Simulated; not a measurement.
# BiBrO (P4/nmm): the host for defect calculations

Aim: the runs on the perfect crystal BiBrO (P4/nmm) that a defect calculation needs first.

Main program and level: unnamed code; plane-wave PAW DFT, PBEsol; single point of the host's primitive cell on a dense mesh, in the first sound run; inputs show where later runs differ.

### Step 1. Set-up

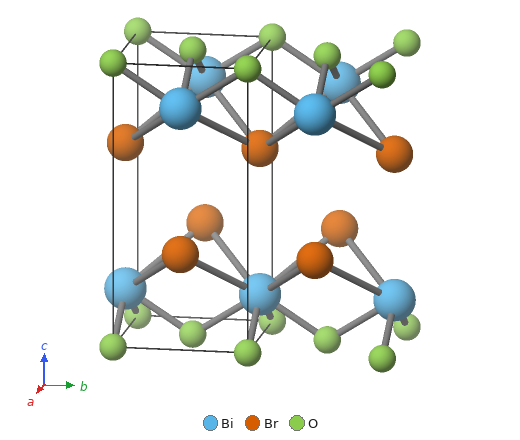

Start, viewed slightly off an axis; bismuth blue, bromine orange, oxygen green. 1×2×1 cells are drawn. Some periodic images of atoms are drawn too.

### Step 2. Primitive cell on a dense mesh

A dense mesh gives the host's converged energy, against which the supercell's sampling is tested.

dense/input.yaml

```yaml
crystal:
  lattice:
    - [3.9050752115, 0.0, 0.0]
    - [0.0, 3.9050752115, 0.0]
    - [0.0, 0.0, 8.3389977327]
  atoms:
    - { symbol: Bi, position: [0.0, 0.5, 0.849602579] }
    - { symbol: Bi, position: [0.5, 0.0, 0.150397421] }
    - { symbol: Br, position: [0.5, 0.0, 0.6641212579] }
    - { symbol: Br, position: [0.0, 0.5, 0.3358787421] }
    - { symbol: O, position: [0.0, 0.0, 0.0] }
    - { symbol: O, position: [0.5, 0.5, 0.0] }
basis:
  ecutwfc: 420
  xc_grid: 2
hamiltonian:
  xc: pbesol
kpoints:
  mp_grid: { grid: [7, 7, 4] }
scf:
  occupations: { method: fermi_dirac, width: 0.01 }
  max_iter: 80
```

Command:

```sh
$ dft run input.yaml --threads 4 --pin off --max-ram 15073MiB --backend cpu --events-out ev --progress --plain --runs-dir out
```

Numbers of over 12 decimals in the logs are rounded to 6 here.

The program printed:

```text
Engine: dft, aarch64-unknown-linux-gnu
Pseudopotentials: kind: paw
Pseudopotential: Bi, paw, valence charge 15, recommended cutoff 420 eV (normal), Bi.paw
Pseudopotential: Br, paw, valence charge 7, recommended cutoff 420 eV (normal), Br.paw
Pseudopotential: O, paw, valence charge 6, recommended cutoff 420 eV (normal), O.paw
Functional definition: PBEsol
  exchange = pbesol_x
  correlation = pbesol_c
Crystal: 6 atoms, lattice volume = 127.166 Å³
Basis set: ecut = 420 eV, 2507 PW (Γ), exchange–correlation on 54×54×120 points (8 copies of the dense FFT grid, shifted against one another)
Bands: 34, of which v1, the nominal top of the filled ones, is band 28 counted from 1 (27 counted from 0)
Symmetry: 16 space group operations
Space group: P4/nmm (ITA 129), of the structure as read, at distance tolerance 5.0e-5 Å
k-points: 30 of 196
Non-local potential: Bi, projectors of the file, l = 0: 2, l = 1: 2, l = 2: 2, l = 3: 2
Non-local potential: Br, projectors of the file, l = 0: 2, l = 1: 2, l = 2: 2
Non-local potential: O, projectors of the file, l = 0: 2, l = 1: 2, l = 2: 1
PAW form: soft (Blöchl's): semilocal exchange-correlation on the pseudo side does not see the compensation charge
PAW frozen core: Bi, regenerated for the run's functional, and the local potential with it (the file was generated under x = pbe(κ = 0.804, μ = 0.219515), c = pbe(β = 0.066725))
PAW frozen core: Br, regenerated for the run's functional, and the local potential with it (the file was generated under x = pbe(κ = 0.804, μ = 0.219515), c = pbe(β = 0.066725))
PAW frozen core: O, regenerated for the run's functional, and the local potential with it (the file was generated under x = pbe(κ = 0.804, μ = 0.219515), c = pbe(β = 0.066725))
PAW one-centre angular grid: Bi, 590 points (default); XC on 64 Gauss nodes
PAW one-centre angular grid: Br, 110 points (default); XC on 64 Gauss nodes
PAW one-centre angular grid: O, 110 points (default); XC on 64 Gauss nodes
Initial density: superposition of atomic densities (neutral atoms: chi_scale 0, normalization atom), corrected by the library's trained network
Initial wavefunctions: pseudopotential atomic-orbital guess
Functional: x = pbesol(κ = 0.804, μ = 0.123457), c = pbesol(β = 0.046)
SCF iter   1: F=—  HF=-31080.616680 eV  |F-HF|=—  |Δ(HF+E_count)|=         —  Δρ=1.02e-2  dr2=1.19e-1  ethr=1.77e-3  ⟨swp⟩=7.1  Hψ=4827  notcnv=0
preconditioner: auto → Resta (q_TF=auto, 2.380 Å⁻¹)  ε∞=3.3  [insulator: Δε(μ)=2.052 eV  Ē_g=16.374 eV  σ=0.010 eV  W_gap=1.00  n_scr=30 (ndim 8)  ℏωp=24.6 eV  f_vac=0.023  D(μ)=0.00/eV (n_scr^D=0)  ε∞_Penn≈3.3]
SCF iter   2: F=—  HF=-31080.595322 eV  |F-HF|=—  |Δ(HF+E_count)|=   2.14e-2  Δρ=4.95e-3  dr2=4.25e-2  ethr=2.13e-4  ⟨swp⟩=2.0  Hψ=1929  notcnv=0  defer=51
SCF iter   3: F=—  HF=-31080.588724 eV  |F-HF|=—  |Δ(HF+E_count)|=   6.60e-3  Δρ=1.31e-3  dr2=2.18e-3  ethr=7.58e-5  ⟨swp⟩=2.3  Hψ=1469  notcnv=0  defer=21
automatic band count: iteration 3 solves 33 bands in place of 34: the levels show a gap, and the empty bands left out lie too high to hold charge; the band table lists the bands solved (type scf.n_extra_bands for more)
SCF iter   4: F=—  HF=-31080.588524 eV  |F-HF|=—  |Δ(HF+E_count)|=   2.00e-4  Δρ=4.31e-4  dr2=1.63e-4  ethr=3.90e-6  ⟨swp⟩=2.9  Hψ=1528  notcnv=0  defer=21
SCF iter   5: F=—  HF=-31080.588605 eV  |F-HF|=—  |Δ(HF+E_count)|=   8.10e-5  Δρ=1.05e-4  dr2=1.31e-5  ethr=2.91e-7  ⟨swp⟩=2.5  Hψ=1705  notcnv=0  defer=21
SCF iter   6: F=—  HF=-31080.588572 eV  |F-HF|=—  |Δ(HF+E_count)|=   3.29e-5  Δρ=1.72e-5  dr2=4.15e-7  ethr=2.34e-8  ⟨swp⟩=2.0  Hψ=1494  notcnv=0  defer=21
SCF iter   7: F=-31080.588572 eV  HF=-31080.588572 eV  |F-HF|=1.39e-8  |Δ(HF+E_count)|=   4.02e-7  Δρ=4.06e-6  dr2=1.83e-8  ethr=2.27e-10  ⟨swp⟩=3.4  Hψ=2465  notcnv=0
SCF 1 converged in 7 iterations: F = -31080.588572 eV  dr2 = 1.83e-8
  greatest PAW one-centre occupation: 0.991 electrons in one spin orbital (limit 2), on the Bi atom at site 1 (counted from 0), in its partial waves of l = 2
SCF converged after 7 iterations
Free energy (F): -31080.588572 eV
Harris-Foulkes:  -31080.588572 eV  (|F-HF|=1.39e-8)
Internal energy: -31080.588572 eV  (E = F + TS)
E sigma→0 (E₀):  -31080.588572 eV
Fermi energy:    8.153395 eV
--- Per-component energies (eV) ---
  E_band       = -249.778068
  E_kinetic    = 1218.275253
  E_local      = -5799.821201  (includes V_loc(G=0)·N_el)
  E_nonlocal   = 1370.479663
  E_hartree    = 2158.373381
  E_xc         = -971.449673
  E_vxc        = -685.380296  (∫ρ·V_xc dr)
  E_paw        = -25729.149970  (= ΣΔE_a)
  E_vpaw       = -670.085168  (= ΣTr[D̂ρ^β])
  E_aug_tail   = 0.003960  (compensation charges beyond the density's cutoff)
  E_ewald      = -3327.734608
  E_core_change = 0.434621  (= ΣΔE_core)
  E_smearing   = -0.000000  (= −TS)
  E_closure    = -0.000000  (closes the sum)
  Σ components = -31080.588572   (vs F -31080.588572, Δ=0.00e0)
```

Elapsed: 2.1 s, on 4 threads of Arm Neoverse V1, shared host; peak memory 0.46 GiB; 7.8 s of CPU time.

### Step 3. Self-consistent run

This step: plane-wave PAW DFT, PBEsol; single point of the defect-free supercell, a test of its k-points.

System of this step: BiBrO (P4/nmm). The cell holds 108 atoms: 36 Bi, 36 Br and 36 O. Its edges and angles: a = 11.715 Å, b = 11.715 Å, c = 16.678 Å, α = 90.0°, β = 90.0°, γ = 90.0°.

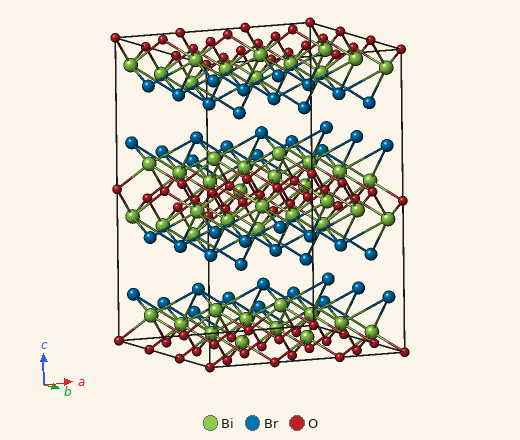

The cell of this step (bismuth green, bromine blue, oxygen red). Some periodic images of atoms are drawn too.

pristine.sampling/input.yaml

```yaml
crystal:
  lattice:
    - [11.7152256344, 0.0, 0.0]
    - [0.0, 11.7152256344, 0.0]
    - [0.0, 0.0, 16.6779954654]
  atoms:
    - { symbol: Bi, position: [0.0, 0.1666666667, 0.4248012895] }
    - { symbol: Bi, position: [0.1666666667, 0.0, 0.0751987105] }
    - { symbol: Br, position: [0.1666666667, 0.0, 0.332060629] }
    - { symbol: Br, position: [0.0, 0.1666666667, 0.167939371] }
    - { symbol: O, position: [0.0, 0.0, 0.0] }
    - { symbol: O, position: [0.1666666667, 0.1666666667, 0.0] }
    - { symbol: Bi, position: [0.0, 0.1666666667, 0.9248012895] }
    - { symbol: Bi, position: [0.1666666667, 0.0, 0.5751987105] }
    - { symbol: Br, position: [0.1666666667, 0.0, 0.832060629] }
    - { symbol: Br, position: [0.0, 0.1666666667, 0.667939371] }
    - { symbol: O, position: [0.0, 0.0, 0.5] }
    - { symbol: O, position: [0.1666666667, 0.1666666667, 0.5] }
    - { symbol: Bi, position: [0.0, 0.5, 0.4248012895] }
    - { symbol: Bi, position: [0.1666666667, 0.3333333333, 0.0751987105] }
    - { symbol: Br, position: [0.1666666667, 0.3333333333, 0.332060629] }
    - { symbol: Br, position: [0.0, 0.5, 0.167939371] }
    - { symbol: O, position: [0.0, 0.3333333333, 0.0] }
    - { symbol: O, position: [0.1666666667, 0.5, 0.0] }
    - { symbol: Bi, position: [0.0, 0.5, 0.9248012895] }
    - { symbol: Bi, position: [0.1666666667, 0.3333333333, 0.5751987105] }
    - { symbol: Br, position: [0.1666666667, 0.3333333333, 0.832060629] }
    - { symbol: Br, position: [0.0, 0.5, 0.667939371] }
    - { symbol: O, position: [0.0, 0.3333333333, 0.5] }
    - { symbol: O, position: [0.1666666667, 0.5, 0.5] }
    - { symbol: Bi, position: [0.0, 0.8333333333, 0.4248012895] }
    - { symbol: Bi, position: [0.1666666667, 0.6666666667, 0.0751987105] }
    - { symbol: Br, position: [0.1666666667, 0.6666666667, 0.332060629] }
    - { symbol: Br, position: [0.0, 0.8333333333, 0.167939371] }
    - { symbol: O, position: [0.0, 0.6666666667, 0.0] }
    - { symbol: O, position: [0.1666666667, 0.8333333333, 0.0] }
[... 72 atom lines left out ...]
    - { symbol: Bi, position: [0.6666666667, 0.8333333333, 0.9248012895] }
    - { symbol: Bi, position: [0.8333333333, 0.6666666667, 0.5751987105] }
    - { symbol: Br, position: [0.8333333333, 0.6666666667, 0.832060629] }
    - { symbol: Br, position: [0.6666666667, 0.8333333333, 0.667939371] }
    - { symbol: O, position: [0.6666666667, 0.6666666667, 0.5] }
    - { symbol: O, position: [0.8333333333, 0.8333333333, 0.5] }
basis:
  ecutwfc: 420
  xc_grid: 2
hamiltonian:
  xc: pbesol
kpoints:
  mp_grid: { grid: [1, 1, 1] }
scf:
  occupations: { method: fermi_dirac, width: 0.01 }
  max_iter: 80
```

The program printed:

```text
[...]
Crystal: 108 atoms, lattice volume = 2288.997 Å³
Basis set: ecut = 420 eV, 44687 PW (Γ), exchange–correlation on 160×160×240 points (8 copies of the dense FFT grid, shifted against one another)
Bands: 612, of which v1, the nominal top of the filled ones, is band 504 counted from 1 (503 counted from 0)
Symmetry: 288 space group operations
[...]
k-points: 1
[...]
SCF iter   1: F=—  HF=-559450.013439 eV  |F-HF|=—  |Δ(HF+E_count)|=         —  Δρ=9.84e-3  dr2=1.96e0  ethr=1.77e-3  ⟨swp⟩=7.0  Hψ=2816  notcnv=0
[...]
SCF iter   7: F=-559449.564091 eV  HF=-559449.564091 eV  |F-HF|=3.34e-8  |Δ(HF+E_count)|=   3.63e-6  Δρ=3.67e-6  dr2=4.12e-7  ethr=9.92e-11  ⟨swp⟩=4.0  Hψ=1560  notcnv=0
SCF 1 converged in 7 iterations: F = -559449.564091 eV  dr2 = 4.12e-7
[...]
SCF converged after 7 iterations
Free energy (F): -559449.564091 eV
[...]
Internal energy: -559449.564091 eV  (E = F + TS)
E sigma→0 (E₀):  -559449.564091 eV
Fermi energy:    8.134700 eV
[...]
```

It took 31 s on 4 threads; peak memory 3.4 GiB.

Numbers from this step:

* energy over dense mesh: 0.009539 eV/atom

[end of part 1 of 3]

[Logs are printed without paths, hosts, clocks, repeated set-up lines and the standing remarks that a program may print on its own settings, such as how far it seeks lower states.]

[Hosts, paths, dates, database ids (printed as entryN), source tags and the programs' standing remarks are cut or masked in the printed files.]

[Runs of the host that timed out are not shown.]

[For some hosts the program warned that the k-mesh of the response run may be too coarse for force constants and the static dielectric constant; such warnings are not always shown.]

[The program warned that the k-mesh of a response run behind this text may be too coarse: force constants, and the static dielectric constant and all else formed from them, are not shown converged.]
